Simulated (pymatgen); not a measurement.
# X-ray powder lines of B₂O₃

B₂O₃ (space group Cmc2₁, No. 36); a = 7.803 Å, b = 4.613 Å and c = 4.129 Å. What is shown is a simulation from the crystal structure: Cu Kα₁ radiation (1.5406 Å), from 5° to 50°, kinematic theory, B factors of 0.9 to 1.1 Å². Lines under 1 % of the strongest are left out.

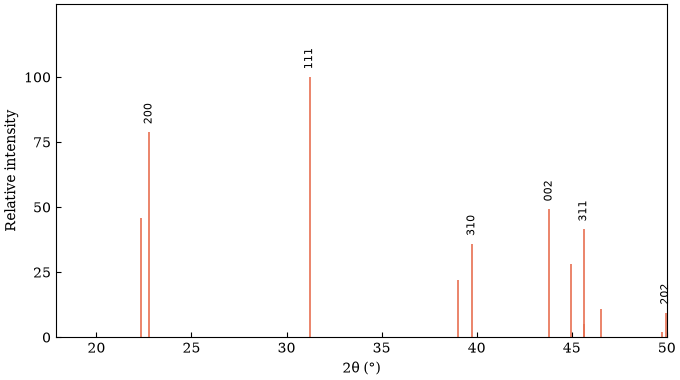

The strongest line is (111) at 2θ = 31.23°, which by Bragg's law belongs to a spacing of 2.862 Å. The next strongest, (200) at 22.77°, reaches 79 % of it. Towards low angles the pattern ends with (110) at 22.37°, from planes 3.971 Å apart. h + k is even for every line, because the cell is C-centred.

Run time: 1.3 s on 1 thread of Arm Neoverse V2, shared host (pymatgen, X-ray powder pattern, B2O3).
